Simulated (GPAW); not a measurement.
# Magnetic state of FeAs (Westerveldite) from several starts

Aim: find out whether FeAs (Westerveldite) carries moments, and which collinear order costs least.

Method: PBE; plane waves with GPAW's PAW setups, scalar-relativistic, in GPAW 26.7.0.

**What experiment says.**

For FeAs, orthorhombic MnP-type (high-quality samples, literature value), “The interplay between magnetism, structure, and strong electron-phonon coupling in binary FeAs under pressure” (2010, arxiv:1012.1391) quotes earlier work: moment (Fe moment in the incommensurate spin-density-wave state) 0.5 μB [Literature value for a non-collinear incommensurate spin-density wave; moment is …].

The database entry behind the starting cell differs from later determinations by our own check (old inner coordinates), so it need not match the best structure at ambient conditions.

## Step 1: Starting point

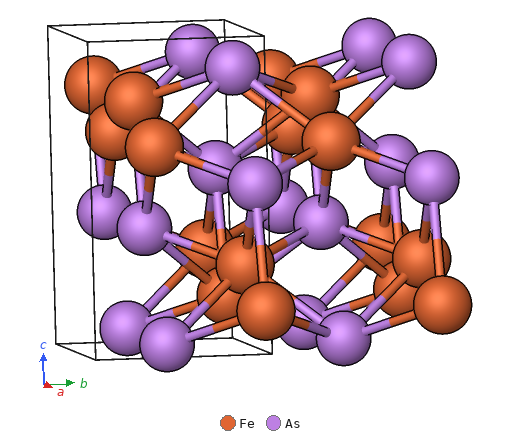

The starting structure, seen slightly off an axis (iron orange, arsenic purple). 2×2×1 cells are drawn.

As a file:

```cif
data_structure
_symmetry_space_group_name_H-M 'P 1'
_symmetry_Int_Tables_number 1
_cell_length_a 5.4390
_cell_length_b 3.3730
_cell_length_c 6.0280
_cell_angle_alpha 90.000
_cell_angle_beta 90.000
_cell_angle_gamma 90.000
_cell_volume 110.59
loop_
_atom_site_label
_atom_site_type_symbol
_atom_site_fract_x
_atom_site_fract_y
_atom_site_fract_z
_atom_site_occupancy
Fe1 Fe 0.99000 0.75000 0.19000 1
Fe2 Fe 0.01000 0.25000 0.81000 1
Fe3 Fe 0.51000 0.25000 0.69000 1
Fe4 Fe 0.49000 0.75000 0.31000 1
As5 As 0.80000 0.75000 0.58000 1
As6 As 0.20000 0.25000 0.42000 1
As7 As 0.70000 0.25000 0.08000 1
As8 As 0.30000 0.75000 0.92000 1
```

## Step 2: Order 1, typed as ferro ++++

The parallel start comes first: it fits the smallest cell, keeps the most symmetry and shows whether parallel moments form.

The input, order1.py:

```python
import json
import numpy as np
from ase import Atoms
from ase.parallel import paropen, parprint
from gpaw import GPAW

atoms = Atoms(['Fe', 'Fe', 'Fe', 'Fe', 'As', 'As', 'As', 'As'],
    cell=[[5.439, 0.0, 0.0],
         [0.0, 3.373, 0.0],
         [0.0, 0.0, 6.028]],
    scaled_positions=[[0.99, 0.75, 0.19],
         [0.01, 0.25, 0.81],
         [0.51, 0.25, 0.69],
         [0.49, 0.75, 0.31],
         [0.8, 0.75, 0.58],
         [0.2, 0.25, 0.42],
         [0.7, 0.25, 0.08],
         [0.3, 0.75, 0.92]],
    pbc=True,
    magmoms=[2.8, 2.8, 2.8, 2.8, 0.0, 0.0, 0.0, 0.0])
atoms.calc = GPAW(mode={'name': 'pw', 'ecut': 550},
    xc='PBE',
    kpts={'size': (6, 10, 6), 'gamma': True},
    occupations={'name': 'fermi-dirac', 'width': 0.05},
    convergence={'density': 1e-05, 'energy': 1e-05},
    maxiter=200,
    symmetry={'tolerance': 1e-4},
    txt='order1.txt')
e = atoms.get_potential_energy(force_consistent=True)
res = {'free_energy': e, 'energy_sigma0': atoms.get_potential_energy(), 'fermi_energy': atoms.calc.get_fermi_level()}
res['moments'] = atoms.get_magnetic_moments().tolist()
res['total'] = atoms.get_magnetic_moment()
parprint('site moments (muB):', np.round(res['moments'], 3))
parprint(f"total moment: {res['total']:.3f} muB")
parprint(f'free energy: {e:.6f} eV')
atoms.calc.write('order1.gpw')
with paropen('results.json', 'w') as f:
    json.dump(res, f)
```

Run with:

```
$ OMP_NUM_THREADS=1 mpirun -n 4 gpaw python order1.py > order1.log
```

Numbers of over 12 decimals in the logs are rounded to 6 here.

The program printed:

```text
site moments (muB): [ 0.78   0.78   0.78   0.78  -0.034 -0.034 -0.034 -0.034]
total moment: 2.912 muB
free energy: -56.145031 eV

--- order1.txt ---
Input parameters:
  mode=PW(ecut=550),
  convergence={'density': 1e-05, 'energy': 1e-05},
  kpts=MonkhorstPack(size=(6, 10, 6), gamma=True),
  maxiter=200,
  occupations=Occupations(name='fermi-dirac', width=0.05),
  symmetry=Symmetry(tolerance=0.0001),
  xc=XC(name='PBE')

Diagonalizing LCAO Hamiltonian
Converting LCAO to pw mode
   .------------.
  /|  As        |
 * |            |
 |Fe         As |
 | |    Fe      |
 | |     Fe     |
 | |As         Fe
 | .------------.
 |/        As  /
 *------------*

Atoms  # Å, Bohr magnetons
|   | symbol |        x |        y |        z |    initial magnetic moments |
|---|--------|----------|----------|----------|-----------------------------|
| 0 |     Fe | 5.384610 | 2.529750 | 1.145320 | ( 0.0000,  0.0000,  2.8000) |
| 1 |     Fe | 0.054390 | 0.843250 | 4.882680 | ( 0.0000,  0.0000,  2.8000) |
| 2 |     Fe | 2.773890 | 0.843250 | 4.159320 | ( 0.0000,  0.0000,  2.8000) |
| 3 |     Fe | 2.665110 | 2.529750 | 1.868680 | ( 0.0000,  0.0000,  2.8000) |
| 4 |     As | 4.351200 | 2.529750 | 3.496240 | ( 0.0000,  0.0000,  0.0000) |
| 5 |     As | 1.087800 | 0.843250 | 2.531760 | ( 0.0000,  0.0000,  0.0000) |
| 6 |     As | 3.807300 | 0.843250 | 0.482240 | ( 0.0000,  0.0000,  0.0000) |
| 7 |     As | 1.631700 | 2.529750 | 5.545760 | ( 0.0000,  0.0000,  0.0000) |

Unit cell  # Å
| periodic |        x |        y |        z |  lengths |    angles |
|----------|----------|----------|----------|----------|-----------|
|      yes | 5.439000 | 0.000000 | 0.000000 | 5.439000 | 90.000000 |
|      yes | 0.000000 | 3.373000 | 0.000000 | 3.373000 | 90.000000 |
|      yes | 0.000000 | 0.000000 | 6.028000 | 6.028000 | 90.000000 |

Number of symmetries: 2

BZ-sampling:
  Number of BZ points: 360
  Number of IBZ points: 184

  Monkhorst-Pack size: [6, 10, 6]
  Monkhorst-Pack shift: [0.083333, 0.05, 0.083333]

K-points  # in reciprocal-cell coordinates
|     |                                coordinates |     weight |
|-----|--------------------------------------------|------------|
|   0 | (  0.00000000,   0.00000000,   0.00000000) | 0.00277778 |
|   1 | (  0.00000000,   0.00000000,   0.16666667) | 0.00555556 |
|   2 | (  0.00000000,   0.00000000,   0.33333333) | 0.00555556 |
|   3 | (  0.00000000,   0.00000000,   0.50000000) | 0.00277778 |
|   4 | (  0.00000000,   0.10000000,  -0.33333333) | 0.00555556 |
|   5 | (  0.00000000,   0.10000000,  -0.16666667) | 0.00555556 |
|   6 | (  0.00000000,   0.10000000,   0.00000000) | 0.00555556 |
|   7 | (  0.00000000,   0.10000000,   0.16666667) | 0.00555556 |
|   8 | (  0.00000000,   0.10000000,   0.33333333) | 0.00555556 |
|   9 | (  0.00000000,   0.10000000,   0.50000000) | 0.00555556 |
| ... |                                            |            |
| 183 | (  0.50000000,   0.50000000,   0.50000000) | 0.00277778 |

Plane wave coefficients: 3259
Cutoff: 550.0 eV

Spin-components: 2 (collinear spins)
Bands:           42
Projectors:      44
Spin-degeneracy: 1
Datatype:        complex128

Parallelization:
  kpt:    4
  domain: 1
  band:   1

Density:
  Valence electrons: 52.0
  Components: 2
  Grid points: [30 20 35]
  Charge: 0.0  # |e|

Potential:
  Grid points: [30 20 35]

species:
  Fe:
    name:    Iron
    Z:       26.0
    valence: 8
    core:    18
    charge:  0.0  # [|e|]
    compensation charges:
      type: gauss
      rc: 0.33  # [Å]
      lmax: 2
    cutoffs:
      filter: 2.06  # [Å]
      core: 2.67  # [Å]
    projectors
    | kind |    occ | energy [eV] | rcut [Å] |
    |------|--------|-------------|----------|
    |   4s |  2.000 |      -5.291 |    1.164 |
    |   4p |  0.000 |      -1.326 |    1.058 |
    |   3d |  6.000 |      -7.505 |    1.058 |
    |    s |        |      21.920 |    1.164 |
    |    p |        |      25.885 |    1.058 |
    |    d |        |      19.706 |    1.058 |

    Using partial waves for Fe as LCAO basis

  As:
    name:    Arsenic
    Z:       33.0
    valence: 5
    core:    28
    charge:  0.0  # [|e|]
    compensation charges:
      type: gauss
      rc: 0.33  # [Å]
      lmax: 2
    cutoffs:
      filter: 1.87  # [Å]
      core: 2.96  # [Å]
    projectors
    | kind |    occ | energy [eV] | rcut [Å] |
    |------|--------|-------------|----------|
    |   4s |  2.000 |     -14.487 |    1.058 |
    |   4p |  3.000 |      -5.196 |    1.058 |
    |    s |        |      12.725 |    1.058 |
    |    p |        |      22.016 |    1.058 |
    |    d |        |       0.000 |    1.058 |

    Using partial waves for As as LCAO basis

Reference energy: -384489.712800  # eV

eigensolver:
  PPCG
  Converge bands: occupied
  niter=2

density mixing:
  MSR1-Mixer
  Pratt-step length: 0.05
  Maximum mixing coefficient: 0.75
  Old densities: 10
  SVD Regularization: 0.005
  Good broyden scale: 1.0
  Trust region scale: 1.0
  Backstep threshold: 4.0
  History deletion threshold: 6.0
  Fourier metric: weight=20.0, sigma=0.015

occupation numbers:
  Fermi-Dirac:
    width: 0.0500  # eV

poisson solver:
  ecut: 4400.0  # eV

xc functional:
  name: PBE with 2 nearest neighbor stencil

convergence criteria:
- Maximum integral of absolute [dens]ity change: 1e-05 electrons / valence electron
- Maximum [total energy] change in last 3 cyles: 1e-05 eV / valence electron
- Maximum integral of absolute [eigenst]ate change: 4e-08 eV^2 / valence electron
maximum number of iterations: 200

SCF iterations
|iter     |      energy | eigst |  dens |  magmom |
|---------|-------------|-------|-------|---------|
|iter:   1|       0s |  -56.240301 | +0.44 |       | +11.2151|
|iter:   2|      19s |  -55.702029 | -1.32 | -0.73 | +10.9809|
|iter:   3|      42s |  -55.400566 | -1.70 | -0.83 | +10.0480|
|iter:   4|      64s |  -55.579435 | -2.03 | -1.01 |  +8.5470|
|iter:   5|      86s |  -55.904647 | -2.30 | -1.28 |  +6.6735|
|iter:   6|     109s |  -56.565058 | -1.87 | -1.40 |  +6.3580|
|iter:   7|     131s |  -56.018113 | -1.85 | -1.04 |  +5.1508|
|iter:   8|     153s |  -56.204786 | -2.17 | -1.38 |  +4.0265|
|iter:   9|     176s |  -56.087268 | -2.30 | -1.26 |  +3.5426|
|iter:  10|     196s |  -56.111954 | -2.47 | -1.82 |  +3.0172|
|iter:  11|     217s |  -56.110679 | -2.80 | -1.98 |  +2.9439|
|iter:  12|     240s |  -56.113349 | -3.25 | -2.20 |  +2.9960|
|iter:  13|     264s |  -56.112863 | -4.18 | -2.49 |  +3.0287|
|iter:  14|     285s |  -56.113724 | -4.47 | -2.82 |  +2.9822|
|iter:  15|     308s |  -56.114141 | -4.63 | -3.03 |  +2.9358|
|iter:  16|     331s |  -56.114135c| -5.33 | -3.31 |  +2.9266|
|iter:  17|     354s |  -56.114090c| -5.80 | -3.37 |  +2.9099|
|iter:  18|     377s |  -56.114068c| -6.91 | -3.88 |  +2.9086|
|iter:  19|     400s |  -56.114066c| -7.30 | -4.15 |  +2.9105|
|iter:  20|     423s |  -56.114064c| -7.74c| -4.56 |  +2.9119|
|iter:  21|     435s |  -56.114062c| -7.60c| -4.60 |  +2.9116|
|iter:  22|     446s |  -56.114061c| -7.75c| -4.71 |  +2.9114|
|iter:  23|     457s |  -56.114062c| -7.75c| -4.90 |  +2.9118|
|iter:  24|     467s |  -56.114063c| -8.18c| -5.04c|  +2.9119|

Converged in 24 steps
Energy contributions relative to reference atoms: (reference = -384489.712800)

Energy contributions:
  Kinetic:          73.829102
  Coulomb:         -62.410763
  Zero:              0.245533
  External:          0.000000
  Xc:              -67.746967
  Entropy:          -0.061935
  Spinorbit:         0.000000
  ----------------------------
  Free energy:     -56.145031
  Extrapolated:    -56.114063

dipole moment: (-0.000132, -0.000082, -0.000147)  # |e|*Ang

Total magnetic moment: (0.000000, 0.000000, 2.911909)

Local magnetic moments
|        x |        y |         z |
|----------|----------|-----------|
| 0.000000 | 0.000000 |  0.780184 |  # Fe   0
| 0.000000 | 0.000000 |  0.780184 |  # Fe   1
| 0.000000 | 0.000000 |  0.780300 |  # Fe   2
| 0.000000 | 0.000000 |  0.780300 |  # Fe   3
| 0.000000 | 0.000000 | -0.034080 |  # As   4
| 0.000000 | 0.000000 | -0.034080 |  # As   5
| 0.000000 | 0.000000 | -0.034082 |  # As   6
| 0.000000 | 0.000000 | -0.034082 |  # As   7

Fermi level: 10.146
Eigenvalues  # (at kpt = [0.000, 0.000, 0.000])
| band index |      eig [eV] | occ [0-1] |      eig [eV] | occ [0-1] |
|------------|---------------|-----------|---------------|-----------|
|          0 |        -4.323 |     1.000 |        -4.358 |     1.000 |
|        ... |               |           |               |           |
|         19 |         8.600 |     1.000 |         9.292 |     1.000 |
|         20 |         8.708 |     1.000 |         9.544 |     1.000 |
|         21 |         8.856 |     1.000 |         9.562 |     1.000 |
|         22 |         9.003 |     1.000 |         9.569 |     1.000 |
|         23 |         9.167 |     1.000 |         9.709 |     1.000 |
|         24 |         9.350 |     1.000 |         9.967 |     0.973 |
|         25 |         9.462 |     1.000 |         9.970 |     0.971 |
|         26 |         9.545 |     1.000 |        10.329 |     0.025 |
|         27 |         9.934 |     0.986 |        10.769 |     0.000 |
|         28 |        10.710 |     0.000 |        11.266 |     0.000 |
|         29 |        11.140 |     0.000 |        11.864 |     0.000 |
|         30 |        12.656 |     0.000 |        12.767 |     0.000 |
|         31 |        12.809 |     0.000 |        12.915 |     0.000 |
|         32 |        12.990 |     0.000 |        13.081 |     0.000 |
|         33 |        13.408 |     0.000 |        13.614 |     0.000 |
|         34 |        13.488 |     0.000 |        13.858 |     0.000 |
|        ... |               |           |               |           |
|         41 |        18.758 |     0.000 |        20.488 |     0.000 |

No gap
No difference between direct/indirect transitions
```

Elapsed: 8.4 min, on 4 MPI ranks of Intel Xeon 6975P-C (Granite Rapids), shared host; peak memory 1.8 GiB; 34 min of CPU time.

Spin moment in the augmentation sphere by atom:

```
atom  spin moment in the augmentation sphere (μB)
 Fe1                                        0.780
 Fe2                                        0.780
 Fe3                                        0.780
 Fe4                                        0.780
 As5                                       -0.034
 As6                                       -0.034
 As7                                       -0.034
 As8                                       -0.034
```

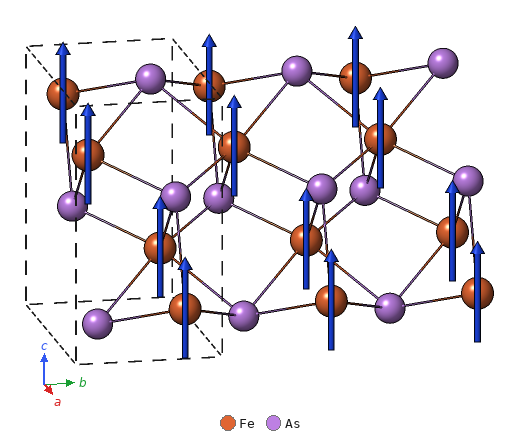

Spin moment in the augmentation sphere as arrows, the longest 0.780 μB. Up and down stand for the sign. Arrows give size and sign along the axis of quantisation, drawn up and down the page. 1×3×1 cells are drawn.

Numbers from this step:

| Item | Value |
| --- | --- |
| magnetization | 2.912 μB |
| final state | ferromagnetic |

After 24 cycles the largest moment stands at 0.780 μB.

(Continued in part 2 of 3.)

[Logs and program files are shortened in this print: banners, set-up blocks, solver, clock and traceback lines can be left out without a mark of their own.]

[Logs are printed without paths, hosts, clocks, repeated set-up lines and the standing remarks that a program may print on its own settings, such as how far it seeks lower states.]

[Hosts, paths, dates, database ids (printed as entryN), source tags and the programs' standing remarks are cut or masked in the printed files.]

[Where a cell is said to come from a database of computed structures, the database is the Materials Project.]
